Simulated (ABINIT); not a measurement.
# Quasiparticle gap of RbHO (P2_1/m) in ABINIT, part 2 of 3

How does a plane-wave GW calculation on RbHO (P2_1/m) run from the first input to the gap?

ABINIT 10.8.3; LDA and many-body steps on it, plane waves. Known limits of the many-body steps: not at the basis limit; no spin-orbit coupling; coarse k mesh.

So far. Step 2 (Ground state): The gap is indirect, with the least direct gap 0.06 eV higher.

## (3) Bands along the symmetry lines

Level of this step: DFT, LDA, plane waves, norm-conserving pseudopotentials (ABINIT).

The cheap functional maps the bands first; the places of the edges decide which points the dearer methods must see.

Input file run.abi:

```
acell 3*1.0 Angstrom
rprim 
  4.172359117500 0.000000000000 0.000000000000
  0.000000000000 4.156202050000 0.000000000000
  -1.455681873500 0.000000000000 5.771725941300
ntypat 3
znucl 37 1 8
natom 6
typat 1 1 2 2 3 3
xred 
  0.173336760000 0.250000000000 0.288281310000
  0.826663240000 0.750000000000 0.711718690000
  0.477848900000 0.250000000000 0.922349690000
  0.522151100000 0.750000000000 0.077650310000
  0.329041530000 0.250000000000 0.769892590000
  0.670958470000 0.750000000000 0.230107410000
pp_dirpath "pseudos"
pseudos "Rb.upf, H.upf, O.upf"
ecut 36
iscf -2
irdden 1
kptopt 0
nkpt 81
kpt 
  0.00000000 0.00000000 0.00000000
  0.00000000 0.06250000 0.00000000
  0.00000000 0.12500000 0.00000000
  0.00000000 0.18750000 0.00000000
  0.00000000 0.25000000 0.00000000
  0.00000000 0.31250000 0.00000000
  0.00000000 0.37500000 0.00000000
  0.00000000 0.43750000 0.00000000
  0.00000000 0.50000000 0.00000000
  0.00000000 0.50000000 0.06250000
  0.00000000 0.50000000 0.12500000
  0.00000000 0.50000000 0.18750000
  0.00000000 0.50000000 0.25000000
  0.00000000 0.50000000 0.31250000
  0.00000000 0.50000000 0.37500000
  0.00000000 0.50000000 0.43750000
  0.00000000 0.50000000 0.50000000
  0.00000000 0.43750000 0.50000000
  0.00000000 0.37500000 0.50000000
  0.00000000 0.31250000 0.50000000
  0.00000000 0.25000000 0.50000000
  0.00000000 0.18750000 0.50000000
  0.00000000 0.12500000 0.50000000
  0.00000000 0.06250000 0.50000000
  0.00000000 0.00000000 0.50000000
  0.00000000 0.00000000 0.43750000
  0.00000000 0.00000000 0.37500000
  0.00000000 0.00000000 0.31250000
  0.00000000 0.00000000 0.25000000
  0.00000000 0.00000000 0.18750000
  0.00000000 0.00000000 0.12500000
  0.00000000 0.00000000 0.06250000
  0.00000000 0.00000000 0.00000000
  -0.06250000 0.00000000 0.06250000
  -0.12500000 0.00000000 0.12500000
  -0.18750000 0.00000000 0.18750000
  -0.25000000 0.00000000 0.25000000
  -0.31250000 0.00000000 0.31250000
  -0.37500000 0.00000000 0.37500000
  -0.43750000 0.00000000 0.43750000
  -0.50000000 0.00000000 0.50000000
  -0.50000000 0.06250000 0.50000000
  -0.50000000 0.12500000 0.50000000
  -0.50000000 0.18750000 0.50000000
  -0.50000000 0.25000000 0.50000000
  -0.50000000 0.31250000 0.50000000
  -0.50000000 0.37500000 0.50000000
  -0.50000000 0.43750000 0.50000000
  -0.50000000 0.50000000 0.50000000
  -0.43750000 0.50000000 0.43750000
  -0.37500000 0.50000000 0.37500000
  -0.31250000 0.50000000 0.31250000
  -0.25000000 0.50000000 0.25000000
  -0.18750000 0.50000000 0.18750000
  -0.12500000 0.50000000 0.12500000
  -0.06250000 0.50000000 0.06250000
  0.00000000 0.50000000 0.00000000
  -0.06250000 0.50000000 0.00000000
  -0.12500000 0.50000000 0.00000000
  -0.18750000 0.50000000 0.00000000
  -0.25000000 0.50000000 0.00000000
  -0.31250000 0.50000000 0.00000000
  -0.37500000 0.50000000 0.00000000
  -0.43750000 0.50000000 0.00000000
  -0.50000000 0.50000000 0.00000000
  -0.50000000 0.43750000 0.00000000
  -0.50000000 0.37500000 0.00000000
  -0.50000000 0.31250000 0.00000000
  -0.50000000 0.25000000 0.00000000
  -0.50000000 0.18750000 0.00000000
  -0.50000000 0.12500000 0.00000000
  -0.50000000 0.06250000 0.00000000
  -0.50000000 0.00000000 0.00000000
  -0.43750000 0.00000000 0.00000000
  -0.37500000 0.00000000 0.00000000
  -0.31250000 0.00000000 0.00000000
  -0.25000000 0.00000000 0.00000000
  -0.18750000 0.00000000 0.00000000
  -0.12500000 0.00000000 0.00000000
  -0.06250000 0.00000000 0.00000000
  0.00000000 0.00000000 0.00000000
istwfk *1
nband 23
nbdbuf 2
tolwfr 1e-08
nstep 40
prtwf 0
prtvol 0
indata_prefix "in"
outdata_prefix "out"
tmpdata_prefix "tmp"
```

On the command line:

```bash
$ OMP_NUM_THREADS=1 mpirun -n 4 abinit run.abi > log
```

Numbers of over 12 decimals in the logs are rounded to 6 here.

Log:

```text
.Version 10.8.3 of ABINIT. v10.8.2 released Aug 2026.

 Symmetries : space group P2_1/m (# 11); Bravais mP (primitive monocl.)
[... echo of the input left out ...]
== DATASET  1 ==================================================================
-   mpi_nproc: 4, omp_nthreads: 1 (-1 if OMP is not activated)

--- !DatasetInfo
iteration_state: {dtset: 1, }
dimensions: {natom: 6, nkpt: 81, mband: 23, nsppol: 1, nspinor: 1, nspden: 1, mpw: 7000, }
cutoff_energies: {ecut:  36.0, pawecutdg:  -1.0, }
electrons: {nelect:   3.20000000E+01, charge:   0.00000000E+00, occopt:   1.00000000E+00, tsmear:   1.00000000E-02, }

 Real(R)+Recip(G) space primitive vectors, cartesian coordinates (Bohr,Bohr^-1):
 R(1)=  7.8846160  0.0000000  0.0000000  G(1)=  0.1268293  0.0000000  0.0319875
 R(2)=  0.0000000  7.8540836  0.0000000  G(2)=  0.0000000  0.1273223  0.0000000
 R(3)= -2.7508401  0.0000000 10.9069813  G(3)=  0.0000000  0.0000000  0.0916844
 Unit cell volume ucvol=  6.7543045E+02 bohr^3
 Angles (23,13,12)=  9.00000000E+01  1.04155309E+02  9.00000000E+01 degrees

 getcut: wavevector=  0.0000  0.0000  0.0000  ngfft=  45  45  64
         ecut(hartree)=     36.000   => boxcut(ratio)=   2.06624

--- Pseudopotential description ------------------------------------------------
- Rb Generated using ONCVPSP code by D. R. Hamann
- 37.00000   9.00000  180309                  znucl, zion, pspdat
12 -1012 2 -1 2226                            pspcod,pspxc,lmax,lloc,mmax
     nproj     2     2     2
  pspatm : epsatm=   34.43095479
         --- l  ekb(1:nproj) -->
             0    9.016699   -0.508289
             1    3.217695   -0.387021
             2    1.152608   -1.054299
 pspatm: atomic psp has been read  and splines computed

- H Generated using ONCVPSP code by D. R. Hamann
-  1.00000   1.00000  180309                  znucl, zion, pspdat
12 -1012 1 -1 1180                            pspcod,pspxc,lmax,lloc,mmax
     nproj     2     1     0
  pspatm : epsatm=    0.35439867
         --- l  ekb(1:nproj) -->
[...]
1   -0.275071
 pspatm: atomic psp has been read  and splines computed

- O Generated using ONCVPSP code by D. R. Hamann
-  8.00000   6.00000  201201                  znucl, zion, pspdat
12 -1012 2 -1 926                             pspcod,pspxc,lmax,lloc,mmax
     nproj     2     2     1
  pspatm : epsatm=    6.27558587
         --- l  ekb(1:nproj) -->
[...]
2   -1.033686
 pspatm: atomic psp has been read  and splines computed

--------------------------------------------------------------------------------

================================================================================
 prteigrs : about to open file out_EIG
 Non-SCF case, kpt    1 (  0.00000  0.00000  0.00000), residuals and eigenvalues=
  4.26E-09  7.63E-09  8.81E-09  4.24E-09  2.60E-09  2.76E-09  4.42E-09  2.75E-09
[...]
-2.3461E-02 -2.2238E-02 -1.5158E-02 -1.1884E-02  1.0066E-01  1.7630E-01
  2.4466E-01  2.6230E-01  2.6243E-01  2.7980E-01  3.1097E-01

--- !ResultsGS
iteration_state: {dtset: 1, }
comment   : Summary of ground state results
lattice_vectors:
- [  7.8846160,   0.0000000,   0.0000000, ]
- [  0.0000000,   7.8540836,   0.0000000, ]
- [ -2.7508401,   0.0000000,  10.9069813, ]
lattice_lengths: [   7.88462,    7.85408,   11.24853, ]
lattice_angles: [ 90.000, 104.155,  90.000, ] # degrees, (23, 13, 12)
lattice_volume:   6.7543045E+02
convergence: {deltae:  0.000E+00, res2:  0.000E+00, residm:  9.997E-09, diffor:  0.000E+00, }
etotal    :  -8.85086030E+01
entropy   :   0.00000000E+00
fermie    :  -9.66122946E-03
cartesian_stress_tensor: null
pressure_GPa: null
xred      :
- [  1.7334E-01,   2.5000E-01,   2.8828E-01, Rb]
- [  8.2666E-01,   7.5000E-01,   7.1172E-01, Rb]
- [  4.7785E-01,   2.5000E-01,   9.2235E-01,  H]
- [  5.2215E-01,   7.5000E-01,   7.7650E-02,  H]
- [  3.2904E-01,   2.5000E-01,   7.6989E-01,  O]
- [  6.7096E-01,   7.5000E-01,   2.3011E-01,  O]
cartesian_forces: null
force_length_stats: {min: null, max: null, mean: null, }

 Integrated electronic density in atomic spheres:
 ------------------------------------------------
 Atom  Sphere_radius  Integrated_density
[...]
================================================================================

 ----iterations are completed or convergence reached----

 Mean square residual over all n,k,spin=   54.011E-10; max=  99.965E-10
 reduced coordinates (array xred) for    6 atoms
[...]
0.329041530000      0.250000000000      0.769892590000
       0.670958470000      0.750000000000      0.230107410000

 cartesian coordinates (angstrom) at end:
    1      0.303577     1.039051     1.663881
    2      2.413100     3.117152     4.107845
    3      0.651109     1.039051     5.323550
    4      2.065568     3.117152     0.448176
    5      0.252161     1.039051     4.443609
    6      2.464517     3.117152     1.328117
 length scales=  1.889726125908  1.889726125908  1.889726125908 bohr
              =  1.000000000000  1.000000000000  1.000000000000 angstroms
 prteigrs : about to open file out_EIG
 Eigenvalues (hartree) for nkpt=  81  k points:
 kpt#   1, nband= 23, wtk=  1.00000, kpt=  0.0000  0.0000  0.0000 (reduced coord)
[...]
kpt#   2, nband= 23, wtk=  1.00000, kpt=  0.0000  0.0625  0.0000 (reduced coord)
[...]
kpt#   3, nband= 23, wtk=  1.00000, kpt=  0.0000  0.1250  0.0000 (reduced coord)
[...]
kpt#  80, nband= 23, wtk=  1.00000, kpt= -0.0625  0.0000  0.0000 (reduced coord)
[...]
0.10368    0.17860    0.24521    0.26312    0.26463    0.27861    0.30100
 kpt#  81, nband= 23, wtk=  1.00000, kpt=  0.0000  0.0000  0.0000 (reduced coord)
  -0.92393   -0.91883   -0.62001   -0.61130   -0.36130   -0.34066   -0.33839   -0.33121
  -0.32815   -0.32678   -0.15724   -0.14608   -0.02346   -0.02224   -0.01516   -0.01188
   0.10066    0.17630    0.24466    0.26230    0.26243    0.27980    0.31097

== END DATASET(S) ==============================================================
================================================================================

 -outvars: echo values of variables after computation  --------
            nband          23
             nkpt          81
          spgroup          11
 [... the other variables as echoed above ...]

 Calculation completed.
```

The job ended after 66 s (4 MPI ranks of Arm Neoverse V1, shared host; peak memory 0.48 GiB).

This step gave:

```yaml
gap: 3.002 eV
k_of_the_valence_top: 0, 0, 0.5
k_of_the_conduction_bottom: 0, 0, 0
least_direct_gap: 3.062 eV
```

The gap is 3.002 eV, as in the run before at this level.

Electronic bands along the path, in eV, zero at the top of the highest filled band:

```tsv
point	band 13	band 14	band 15	band 16	band 17	band 18	band 19	band 20
Γ	-0.38	-0.34	-0.15	-0.06	3.00	5.06	6.92	7.40
Z	-0.91	-0.91	-0.53	-0.53	5.67	5.67	6.45	6.45
D	-0.92	-0.92	-0.58	-0.58	5.97	5.97	7.10	7.10
B	-0.48	-0.34	-0.31	0.00	4.62	5.23	5.36	6.30
Γ	-0.38	-0.34	-0.15	-0.06	3.00	5.06	6.92	7.40
A	-1.15	-0.80	-0.76	-0.37	5.63	5.88	6.50	7.20
E	-0.46	-0.46	-0.31	-0.31	6.19	6.19	6.25	6.25
Z	-0.91	-0.91	-0.53	-0.53	5.67	5.67	6.45	6.45
C2	-0.39	-0.39	-0.24	-0.24	5.21	5.21	6.87	6.87
Y2	-0.81	-0.80	-0.78	-0.35	5.53	6.05	6.57	6.66
Γ	-0.38	-0.34	-0.15	-0.06	3.00	5.06	6.92	7.40
```

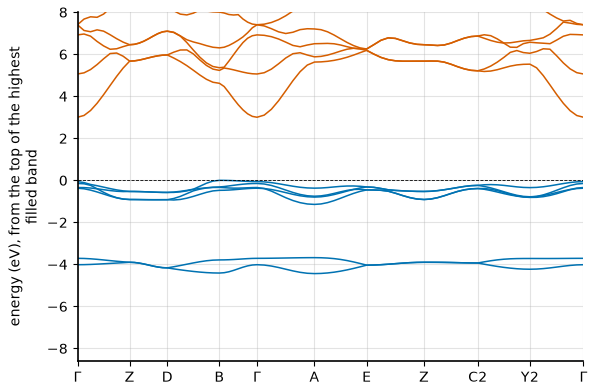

Electronic bands along the path; lines of filled and empty bands in two colours.

## (4) Empty states on the mesh, 2×2×2 mesh, 90 bands

The sums over transitions need many empty states on a uniform mesh; this step solves for them.

Input file run.abi:

```
acell 3*1.0 Angstrom
rprim 
  4.172359117500 0.000000000000 0.000000000000
  0.000000000000 4.156202050000 0.000000000000
  -1.455681873500 0.000000000000 5.771725941300
ntypat 3
znucl 37 1 8
natom 6
typat 1 1 2 2 3 3
xred 
  0.173336760000 0.250000000000 0.288281310000
  0.826663240000 0.750000000000 0.711718690000
  0.477848900000 0.250000000000 0.922349690000
  0.522151100000 0.750000000000 0.077650310000
  0.329041530000 0.250000000000 0.769892590000
  0.670958470000 0.750000000000 0.230107410000
pp_dirpath "pseudos"
pseudos "Rb.upf, H.upf, O.upf"
ecut 36
ngkpt 2 2 2
nshiftk 1
shiftk 0 0 0
kptopt 1
chksymbreak 0
iscf -2
irdden 1
istwfk *1
nband 90
nbdbuf 8
tolwfr 1e-09
nstep 60
prtvol 0
indata_prefix "in"
outdata_prefix "out"
tmpdata_prefix "tmp"
```

Log:

```text
.Version 10.8.3 of ABINIT. v10.8.2 released Aug 2026.

 Symmetries : space group P2_1/m (# 11); Bravais mP (primitive monocl.)
[... echo of the input left out ...]
== DATASET  1 ==================================================================
-   mpi_nproc: 4, omp_nthreads: 1 (-1 if OMP is not activated)

--- !DatasetInfo
iteration_state: {dtset: 1, }
dimensions: {natom: 6, nkpt: 8, mband: 90, nsppol: 1, nspinor: 1, nspden: 1, mpw: 7000, }
cutoff_energies: {ecut:  36.0, pawecutdg:  -1.0, }
electrons: {nelect:   3.20000000E+01, charge:   0.00000000E+00, occopt:   1.00000000E+00, tsmear:   1.00000000E-02, }

 Real(R)+Recip(G) space primitive vectors, cartesian coordinates (Bohr,Bohr^-1):
 R(1)=  7.8846160  0.0000000  0.0000000  G(1)=  0.1268293  0.0000000  0.0319875
 R(2)=  0.0000000  7.8540836  0.0000000  G(2)=  0.0000000  0.1273223  0.0000000
 R(3)= -2.7508401  0.0000000 10.9069813  G(3)=  0.0000000  0.0000000  0.0916844
 Unit cell volume ucvol=  6.7543045E+02 bohr^3
 Angles (23,13,12)=  9.00000000E+01  1.04155309E+02  9.00000000E+01 degrees

 getcut: wavevector=  0.0000  0.0000  0.0000  ngfft=  45  45  64
         ecut(hartree)=     36.000   => boxcut(ratio)=   2.06624

--- Pseudopotential description ------------------------------------------------
- Rb Generated using ONCVPSP code by D. R. Hamann
- 37.00000   9.00000  180309                  znucl, zion, pspdat
12 -1012 2 -1 2226                            pspcod,pspxc,lmax,lloc,mmax
     nproj     2     2     2
  pspatm : epsatm=   34.43095479
         --- l  ekb(1:nproj) -->
             0    9.016699   -0.508289
             1    3.217695   -0.387021
             2    1.152608   -1.054299
 pspatm: atomic psp has been read  and splines computed

- H Generated using ONCVPSP code by D. R. Hamann
-  1.00000   1.00000  180309                  znucl, zion, pspdat
12 -1012 1 -1 1180                            pspcod,pspxc,lmax,lloc,mmax
     nproj     2     1     0
  pspatm : epsatm=    0.35439867
         --- l  ekb(1:nproj) -->
[...]
1   -0.275071
 pspatm: atomic psp has been read  and splines computed

- O Generated using ONCVPSP code by D. R. Hamann
-  8.00000   6.00000  201201                  znucl, zion, pspdat
12 -1012 2 -1 926                             pspcod,pspxc,lmax,lloc,mmax
     nproj     2     2     1
  pspatm : epsatm=    6.27558587
         --- l  ekb(1:nproj) -->
[...]
2   -1.033686
 pspatm: atomic psp has been read  and splines computed

--------------------------------------------------------------------------------

================================================================================
 prteigrs : about to open file out_EIG
 Non-SCF case, kpt    1 (  0.00000  0.00000  0.00000), residuals and eigenvalues=
  1.69E-10  4.97E-10  2.17E-10  2.15E-10  8.83E-10  6.92E-10  5.50E-10  1.60E-10
  9.73E-10  4.06E-10  7.25E-11  5.38E-10  1.16E-10  1.08E-10  8.95E-10  9.37E-11
  8.83E-11  3.82E-10  5.78E-11  7.09E-11  6.25E-11  1.54E-10  6.40E-11  7.67E-10
[...]
1.28E-05  3.48E-05
 -9.2393E-01 -9.1883E-01 -6.2001E-01 -6.1130E-01 -3.6130E-01 -3.4066E-01
 -3.3839E-01 -3.3121E-01 -3.2815E-01 -3.2678E-01 -1.5724E-01 -1.4608E-01
 -2.3461E-02 -2.2238E-02 -1.5158E-02 -1.1884E-02  1.0066E-01  1.7630E-01
[...]
1.4198E+00  1.4218E+00  1.4397E+00  1.4449E+00  1.4516E+00  1.4687E+00
  1.4969E+00  1.4980E+00  1.5000E+00  1.5132E+00  1.5224E+00  1.5355E+00
 prteigrs : prtvol=0 or 1, do not print more k-points.

--- !ResultsGS
iteration_state: {dtset: 1, }
comment   : Summary of ground state results
lattice_vectors:
- [  7.8846160,   0.0000000,   0.0000000, ]
- [  0.0000000,   7.8540836,   0.0000000, ]
- [ -2.7508401,   0.0000000,  10.9069813, ]
lattice_lengths: [   7.88462,    7.85408,   11.24853, ]
lattice_angles: [ 90.000, 104.155,  90.000, ] # degrees, (23, 13, 12)
lattice_volume:   6.7543045E+02
convergence: {deltae:  0.000E+00, res2:  0.000E+00, residm:  9.947E-10, diffor:  0.000E+00, }
etotal    :  -8.85086030E+01
entropy   :   0.00000000E+00
fermie    :  -9.66122946E-03
cartesian_stress_tensor: null
pressure_GPa: null
xred      :
- [  1.7334E-01,   2.5000E-01,   2.8828E-01, Rb]
- [  8.2666E-01,   7.5000E-01,   7.1172E-01, Rb]
- [  4.7785E-01,   2.5000E-01,   9.2235E-01,  H]
- [  5.2215E-01,   7.5000E-01,   7.7650E-02,  H]
- [  3.2904E-01,   2.5000E-01,   7.6989E-01,  O]
- [  6.7096E-01,   7.5000E-01,   2.3011E-01,  O]
cartesian_forces: null
force_length_stats: {min: null, max: null, mean: null, }

 Integrated electronic density in atomic spheres:
 ------------------------------------------------
 Atom  Sphere_radius  Integrated_density
[...]
================================================================================

 ----iterations are completed or convergence reached----

 Mean square residual over all n,k,spin=   40.140E-11; max=  99.466E-11
 reduced coordinates (array xred) for    6 atoms
[...]
0.329041530000      0.250000000000      0.769892590000
       0.670958470000      0.750000000000      0.230107410000

 cartesian coordinates (angstrom) at end:
    1      0.303577     1.039051     1.663881
    2      2.413100     3.117152     4.107845
    3      0.651109     1.039051     5.323550
    4      2.065568     3.117152     0.448176
    5      0.252161     1.039051     4.443609
    6      2.464517     3.117152     1.328117
 length scales=  1.889726125908  1.889726125908  1.889726125908 bohr
              =  1.000000000000  1.000000000000  1.000000000000 angstroms
 prteigrs : about to open file out_EIG
 Eigenvalues (hartree) for nkpt=   8  k points:
 kpt#   1, nband= 90, wtk=  0.12500, kpt=  0.0000  0.0000  0.0000 (reduced coord)
[...]
1.34553    1.35575    1.37306    1.38742    1.39437    1.41712    1.41982    1.42182
   1.43974    1.44485    1.45164    1.46870    1.49688    1.49801    1.50000    1.51320
   1.52238    1.53551
 prteigrs : prtvol=0 or 1, do not print more k-points.

== END DATASET(S) ==============================================================
================================================================================

 -outvars: echo values of variables after computation  --------
            nband          90
             nkpt           8
          spgroup          11
 [... the other variables as echoed above ...]

 Calculation completed.
```

Run time: 41 s. Hardware: 4 MPI ranks; peak memory 0.38 GiB; 2.7 min of CPU time.

Numbers from this step:

* gap: 3.002 eV
* k of the valence top: 0, 0, 0.5
* k of the conduction bottom: 0, 0, 0
* least direct gap: 3.062 eV
* k points computed: 8
* lowest point of the top converged band, above the valence top: 39.35 eV

On this mesh the gap is 3.002 eV.

(Part 2 of 3 ends here.)

[Paths, hosts, dates, memory and timing lines, banners, echoed tables and standing remarks are left out of the program output.]

[Logs are printed without paths, hosts, clocks, repeated set-up lines and the standing remarks that a program may print on its own settings, such as how far it seeks lower states.]

[Runs of the session that timed out or met a known fault of the program may be left out.]

[Hosts, paths, dates, database ids (printed as entryN), source tags and the programs' standing remarks are cut or masked in the printed files.]

[G0W0 gaps are taken among the corrected bands and points alone; a level outside them can change the order at an edge.]

[Where the unnamed code stands beside ABINIT at settings called matched, ABINIT's density can come from a denser mesh and the files from another edition; pairs whose starting gaps differed by over 0.03 eV were left out, so agreement reads better than it is.]
